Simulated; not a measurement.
# Which transitions make the dielectric constant of AgCl?

AgCl, cubic, space group Fm3̄m (No. 225); a = 5.597 Å. The run used LDA, for independent particles, on a mesh of 10 × 10 × 10 k-points with the bands interpolated in between, with Gaussian lines of 0.17 eV full width.

All transitions between bands add to the electrons' share of the dielectric constant, ε∞, each weighted by the inverse of its energy.

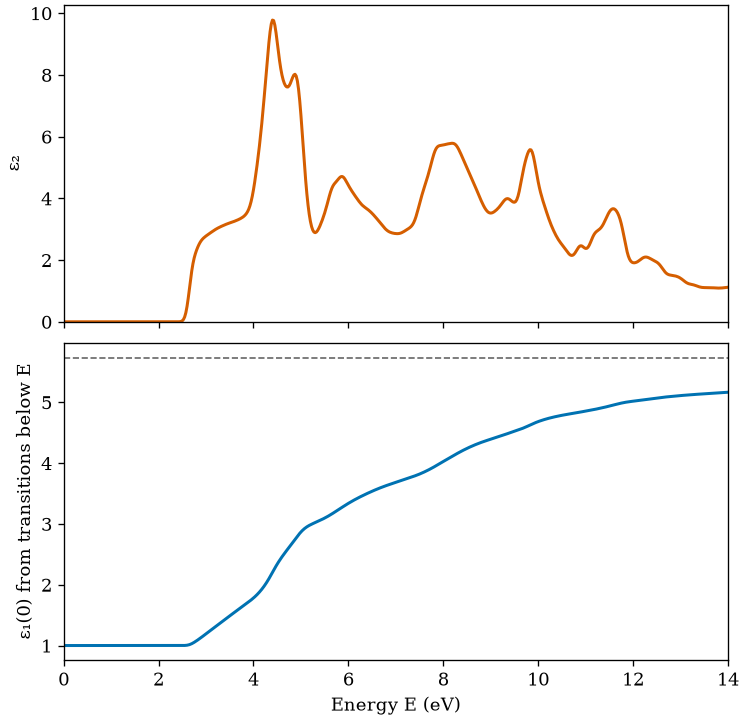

The lower curve adds up the transitions by ε₁(0) = 1 + (2/π) ∫ ε₂(E)/E dE, from zero to the energy on the axis. The dashed line marks where the run's own curve of ε₁ starts, 5.73. Half of what exceeds 1 is reached at 6.1 eV; transitions above 8 eV add 1.71. The integral ends at 5.16; the missing 0.57 belongs to transitions beyond the plot. Weighted with E instead of 1/E, the same integral counts electrons: up to 14 eV it comes to 6.2 electrons for each AgCl.

Local fields, left out here, as a rule lower ε∞. The attraction between electron and hole is left out; it would move strength to lower energies. LDA as a rule gives too small a gap, and with it too large a dielectric constant.

Unless a measurement is named, the values are calculated.

The run (SCF, optical response and bands, LDA, AgCl, 2 atoms, k-mesh 7×7×7, cutoff 420 eV, dense mesh 10×10×10) took 13 s on 4 threads of Arm Neoverse N1, shared host.
